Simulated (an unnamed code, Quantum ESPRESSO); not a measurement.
# AgBr (Fm-3m): zone-centre phonons, part 3 of 3

Aim: the zone-centre modes of AgBr (Fm-3m).

Quantum ESPRESSO 7.5; DFT LDA, scalar-relativistic, plane waves, JTH PAW pseudopotentials.

So far. Step 6 (Modes with the sum rule): The rule moves no optical mode by more than 0.1 cm⁻¹. Step 7 (Modes along a direction of q (1 0 0)): The field moves one mode, from 98 to 133 cm⁻¹; the others stay.

The database entry behind the starting cell differs from later determinations by our own check (about 0.6 % short of the room-temperature cell), so it need not match the best structure at ambient conditions.

## 8. A second program

The same cell goes through another code, with its own cutoff. The potentials differ. Its k mesh is centred on Γ.

This step: DFT LDA, scalar-relativistic, plane waves, PseudoDojo norm-conserving pseudopotentials (unnamed code).

Contents of input.yaml:

```yaml
crystal:
  lattice:
    - [-2.792039758, 0.0, 2.792039758]
    - [0.0, 2.792039758, 2.792039758]
    - [-2.792039758, 2.792039758, 0.0]
  atoms:
    - { symbol: Ag, position: [0.0, 0.0, 0.0] }
    - { symbol: Br, position: [0.5, 0.5, 0.5] }
kpoints:
  mp_grid: { grid: [12, 12, 12] }
hamiltonian:
  xc: lda
  pseudopotentials: { kind: nc, accuracy: standard }
scf:
  occupations: { method: fixed }
output:
  eigenvalues: true
phonons:
  method: dfpt
  dielectric: true
  rigid_motions: translations
```

Launch:

```
$ dft run input.yaml --threads 4 --pin off --max-ram 8192MiB --backend cpu --events-out ev --progress --plain --runs-dir out
```

Output:

```text
Engine: dft, aarch64-unknown-linux-gnu
Pseudopotentials: kind: nc
Pseudopotential: Ag, nc, valence charge 19, recommended cutoff 1170.089609 eV (normal), Ag.nc.paw (PseudoDojo's, or run here from an input of PseudoDojo's; its table is named by hamiltonian.pseudopotentials.accuracy)
Pseudopotential: Br, nc, valence charge 7, recommended cutoff 598.650497 eV (normal), Br.nc.paw (PseudoDojo's, or run here from an input of PseudoDojo's; its table is named by hamiltonian.pseudopotentials.accuracy)
Functional definition: SPW92
  exchange = slater_x
  correlation = pw_c
Crystal: 2 atoms, lattice volume = 43.531 Å³
Basis set: ecut = 1170.089609 eV, 3839 PW (Γ), exchange–correlation on 90×90×90 points (8 copies of the dense FFT grid, shifted against one another)
Bands: 17, of which v1, the nominal top of the filled ones, is band 13 counted from 1 (12 counted from 0)
Symmetry: 48 space group operations
k-points: 163 of 1728 (irreducible under 8 space group operations, time reversal used)
Non-local potential: Ag, projectors of the file, l = 0: 2, l = 1: 2, l = 2: 2
Non-local potential: Br, projectors of the file, l = 0: 2, l = 1: 2, l = 2: 2
Initial density: superposition of atomic densities (chi_scale 0.1, normalization cell, long waves kept (reshape's long-wave potential 0.00 eV rms))
Initial wavefunctions: pseudopotential atomic-orbital guess
Functional: x = slater, c = lda
SCF iter   1: F=—  HF=-4647.730460 eV  |F-HF|=—  |Δ(HF+E_count)|=         —  Δρ=4.80e-2  dr2=1.17e0  ethr=3.10e-3  ⟨swp⟩=5.0  Hψ=11825  notcnv=0  defer=315
preconditioner: auto → none  [insulator: Δε(μ)=0.502 eV  Ē_g=11.335 eV  n_scr=14 (ndim 8)  ℏωp=23.9 eV  f_vac=0.001  ε∞_Penn≈5.4]
SCF iter   2: F=—  HF=-4647.431047 eV  |F-HF|=—  |Δ(HF+E_count)|=   2.99e-1  Δρ=2.66e-2  dr2=2.75e-1  ethr=3.10e-3  ⟨swp⟩=3.8  Hψ=7069  notcnv=0  defer=314
SCF iter   3: F=—  HF=-4647.349552 eV  |F-HF|=—  |Δ(HF+E_count)|=   8.15e-2  Δρ=3.53e-3  dr2=2.57e-3  ethr=1.06e-3  ⟨swp⟩=2.9  Hψ=5447  notcnv=0  defer=317
SCF iter   4: F=—  HF=-4647.349144 eV  |F-HF|=—  |Δ(HF+E_count)|=   4.08e-4  Δρ=1.24e-3  dr2=2.45e-4  ethr=9.90e-6  ⟨swp⟩=2.0  Hψ=4999  notcnv=0  defer=322
SCF iter   5: F=—  HF=-4647.349139 eV  |F-HF|=—  |Δ(HF+E_count)|=   4.40e-6  Δρ=1.27e-4  dr2=4.86e-6  ethr=9.41e-7  ⟨swp⟩=1.3  Hψ=2876  notcnv=0  defer=316
SCF iter   6: F=—  HF=-4647.349127 eV  |F-HF|=—  |Δ(HF+E_count)|=   1.24e-5  Δρ=2.76e-5  dr2=9.25e-8  ethr=1.87e-8  ⟨swp⟩=2.2  Hψ=4784  notcnv=0  defer=122
SCF iter   7: F=—  HF=-4647.349244 eV  |F-HF|=—  |Δ(HF+E_count)|=   1.17e-4  Δρ=7.03e-6  dr2=8.31e-9  ethr=3.56e-10  ⟨swp⟩=2.2  Hψ=4818  notcnv=0  defer=11
SCF iter   8: F=-4647.349244 eV  HF=-4647.349244 eV  |F-HF|=5.55e-11  |Δ(HF+E_count)|=   2.30e-9  Δρ=6.41e-7  dr2=8.86e-11  ethr=1.00e-12  ⟨swp⟩=9.0  Hψ=22343  notcnv=0
SCF 1 converged in 8 iterations: F = -4647.349244 eV  dr2 = 8.86e-11
NSCF: frozen V_eff on 163 k-points
NSCF: frozen V_eff on 58 k-points
DFPT response loops at Γ: preconditioner auto → none (the input reference at scf.mixing.eps_inf says where Resta's filter doesn't serve); β = 0.50; Broyden in place of MSR1
── the response to a field inside a basis, on 12×12×12 k-points: an SCF that follows is theirs, and a resumed run solves both again ──
Bands: 14, of which v1, the nominal top of the filled ones, is band 13 counted from 1 (12 counted from 0)
k-points: 182 of 1728 (irreducible under 12 space group operations)
Initial density: handed on by an earlier stage of this run
Initial wavefunctions: pseudopotential atomic-orbital guess (no wavefunctions were taken with the density)
Eigensolver: Dense (182 Hₖ)
SCF iter   1: F=—  HF=-4647.345563 eV  |F-HF|=—  |Δ(HF+E_count)|=         —  Δρ=7.79e-5  dr2=3.59e-7  ethr=1.00e-1
preconditioner: auto → none  [insulator: Δε(μ)=0.547 eV  Ē_g=7.854 eV  n_scr=14 (ndim 8)  ℏωp=23.9 eV  f_vac=0.009  ε∞_Penn≈10.2]
SCF iter   2: F=-4647.345564 eV  HF=-4647.345563 eV  |F-HF|=1.42e-7  |Δ(HF+E_count)|=   4.47e-7  Δρ=3.95e-5  dr2=8.75e-8  ethr=1.38e-9
SCF 1 converged in 2 iterations: F = -4647.345564 eV  dr2 = 8.75e-8
DFPT response loops at Γ: mixed as the last ones told, above
SCF converged after 8 iterations
Free energy (F): -4647.349244 eV
Harris-Foulkes:  -4647.349244 eV  (|F-HF|=5.55e-11)
Internal energy: -4647.349244 eV  (E = F + TS)
E sigma→0 (E₀):  -4647.349244 eV
Fermi energy:    9.384067 eV
--- Per-component energies (eV) ---
  E_band       = -341.011334
  E_kinetic    = 1567.111907
  E_local      = -4014.702704  (includes V_loc(G=0)·N_el)
  E_nonlocal   = -2.678821
  E_hartree    = 1368.647399
  E_xc         = -768.276771
  E_vxc        = -628.036989  (∫ρ·V_xc dr)
  E_ewald      = -2797.450255
  E_smearing   = -0.000000  (= −TS)
  E_closure    = -0.000000  (closes the sum)
  Σ components = -4647.349244   (vs F -4647.349244, Δ=0.00e0)
--- Band table (eV; the first three rows and the last of 163) ---
  k-point 0: bands = [... 9 lower, 6.1385, 7.1427, 7.1427, 7.1427, 9.7643, 19.2287, 19.2287, 19.2287]
  k-point 1: bands = [... 9 lower, 6.1606, 6.8751, 7.4236, 7.4236, 10.2532, 18.3339, 19.1070, 19.1070]
  k-point 2: bands = [... 9 lower, 6.2285, 6.6838, 7.9422, 7.9422, 11.2169, 17.2118, 18.4135, 18.4135]
  k-point 162: bands = [... 9 lower, 6.3383, 6.6535, 6.6535, 6.8125, 10.5430, 16.1856, 18.5774, 20.6035]
--- Phonons (Γ-DFPT): 2 representative perturbations + reference, on 163 of 1728 k-points (Σ response iterations 6) ---
  k mesh reduced under 8 symmetry operations, with k and −k counted as one. Each operation leaves every solved perturbation unchanged. A smaller set is not considered because the run solves the response to a homogeneous field
  ASR residual: 3.208e-4 → 0.000e0 eV/Å²; symmetrization residual: 4.008e-6 eV/Å²
  ASR residual per site (eV/Å²): 3.21e-4 2.09e-4
  Γ frequencies (cm⁻¹): 0.00 0.00 0.00 96.73 96.73 96.73
  ε∞ (high-frequency dielectric tensor):
        6.920970    -0.000000    -0.000000
       -0.000000     6.920970     0.000000
       -0.000000     0.000000     6.920970
  ε⁰ (static dielectric tensor: ions relaxed, cell fixed):
       12.910055    -0.000000     0.000000
       -0.000000    12.910055    -0.000000
        0.000000    -0.000000    12.910055
  ε⁰ − ε∞ (ionic part):
        5.989084    -0.000000     0.000000
       -0.000000     5.989084    -0.000000
        0.000000    -0.000000     5.989084
  softest optical mode at Γ: 96.73 cm⁻¹; the repairs (sum rule, projections) moved no ω² at Γ by more than (0.94 cm⁻¹)²
  Born effective charges Z* (e; rows j = field, columns β = displacement):
    site 0:
         1.50851   -0.00000    0.00000
         0.00000    1.50851    0.00000
         0.00000   -0.00000    1.50851
    site 1:
        -1.50851    0.00000   -0.00000
        -0.00000   -1.50851   -0.00000
        -0.00000    0.00000   -1.50851
  Z* charge neutrality: 5.667e-4 e pre-enforcement
  solved inside a basis spanned on kpoints, on 12×12×12 k-points, its susceptibility summed on 16×16×16: ε∞ is read to err by 1.8e-2, Z* by 2.0e-2 e (field_mesh: kpoints solves on kpoints); Z* is corrected for what the basis lacks
  optical modes at Γ without the LO–TO term, one row a degenerate level:
      ω (cm⁻¹)  modes    IR ((D/Å)²/amu)
         96.73      3             3.4312
  optical modes at Γ + LO–TO along q̂ = [1.0000, 0.0000, 0.0000]:
      ω (cm⁻¹)  modes    IR ((D/Å)²/amu)
         96.73      2             2.2875
        132.11      1             1.1437
  optical modes at Γ + LO–TO along q̂ = [0.0000, 1.0000, 0.0000]:
      ω (cm⁻¹)  modes    IR ((D/Å)²/amu)
         96.73      2             2.2875
        132.11      1             1.1437
  optical modes at Γ + LO–TO along q̂ = [0.0000, 0.0000, 1.0000]:
      ω (cm⁻¹)  modes    IR ((D/Å)²/amu)
         96.73      2             2.2875
        132.11      1             1.1437
```

It took 68 s on 4 threads of Arm Neoverse V2, shared host; peak memory 1.9 GiB.

This step gave:

- gap on the k-mesh: 0.3803 eV
- sum-rule residual before enforcement: 3.21e-4 eV/Å²
- miss of the charge sum rule: 5.67e-4 e
- estimated error of the dielectric tensor: 0.01791
- estimated error of the Born charges: 0.02034 e
- highest optical zone-centre mode (no LO-TO term): 96.73 cm⁻¹
- lowest optical zone-centre mode: 96.73 cm⁻¹
- mean high-frequency dielectric constant: 6.921
- largest Born charge in size (third of the trace): 1.508 e
- mean static dielectric constant: 12.91
- highest mode moved by the LO-TO term: 132.1 cm⁻¹

Transverse modes. Lines of the infrared spectrum (strongest = 100):

```
position (cm⁻¹)  label  IR intensity ((D/Å)²/amu), degenerate modes summed, relative
             97    T1u                                                           100
```

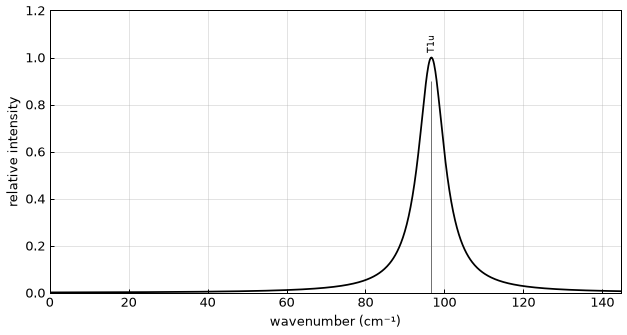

The infrared spectrum, broadened with Lorentzians of width 8 cm⁻¹; bars mark the lines.

## 9. The two compared: QE JTH and the unnamed code, PseudoDojo

Numbers from this step:

```yaml
root_mean_square_difference: 0.86 cm⁻¹
largest_difference: 0.86 cm⁻¹
```

Frequencies side by side, by row:

```csv
q (reciprocal lattice),mode,QE JTH (cm⁻¹),"unnamed code, PseudoDojo (cm⁻¹)"
0 0 0,1,0,0
0 0 0,2,0,0
0 0 0,3,0,0
0 0 0,4,97.59,96.73
0 0 0,5,97.59,96.73
0 0 0,6,97.59,96.73
```

The two runs side by side. Further quantities:

```csv
quantity,QE JTH,"unnamed code, PseudoDojo"
mean ε∞,6.877,6.921
"largest Born charge in size (e; the first before, the second after the charge sum rule)",1.507,1.508
```

At the zone centre the largest difference (acoustic modes at Γ apart) is 0.9 % of the highest mode.

## 10. Results

- space group after relaxation: Fm-3m
- volume per atom: 21.8 Å³
- gap on the k-mesh: 0.375 eV
- highest optical zone-centre mode (no LO-TO term): 97.6 cm⁻¹
- highest mode moved by the LO-TO term (probably not converged in the k mesh): 132.9 cm⁻¹
- mean high-frequency dielectric constant (probably not converged in the k mesh): 6.88
- largest Born charge in size (third of the trace) (probably not converged in the k mesh): 1.51 e
- mean static dielectric constant (probably not converged in the k mesh): 12.7
- imaginary optical modes at the zone centre (no q mesh in this session): none
- largest difference from the unnamed code, PseudoDojo: 0.86 cm⁻¹

What this shows: At the LDA level the optical modes of AgBr (Fm-3m) at the zone centre (no LO-TO term) lie at 98 cm⁻¹. Along the directions run, the highest mode that the macroscopic field moves lies at 133 cm⁻¹. Lattice motion raises the mean dielectric constant from 6.877 to 12.75. ε∞, the Born charges and what follows from them are probably not converged in the k mesh. The Lyddane-Sachs-Teller relation holds: (ωLO/ωTO)² is 1.85 and ε₀/ε∞ is 1.85. QE JTH and the unnamed code, PseudoDojo agree to 0.86 cm⁻¹ (0.9 % of the highest mode compared) on all solved modes but the acoustic ones at Γ, without the LO-TO term. Left out of this account: PBE with JTH PAW, since it is gradient-corrected and no frozen-mode check or second program bears its response out; PBE with PseudoDojo NC, since it is gradient-corrected and no frozen-mode check or second program bears its response out; RPBE with PseudoDojo NC, since it is gradient-corrected and no frozen-mode check or second program bears its response out; revPBE with PseudoDojo stringent NC, since it is gradient-corrected and no frozen-mode check or second program bears its response out. What is said of the levels holds for those shown. These are harmonic frequencies at zero temperature: anharmonic shifts and linewidths and thermal expansion are left out.

[Host names and launcher messages were left out of these logs when they were recorded.]

[Logs are printed without paths, hosts, clocks, repeated set-up lines and the standing remarks that a program may print on its own settings, such as how far it seeks lower states.]

[Hosts, paths, dates, database ids (printed as entryN), source tags and the programs' standing remarks are cut or masked in the printed files.]
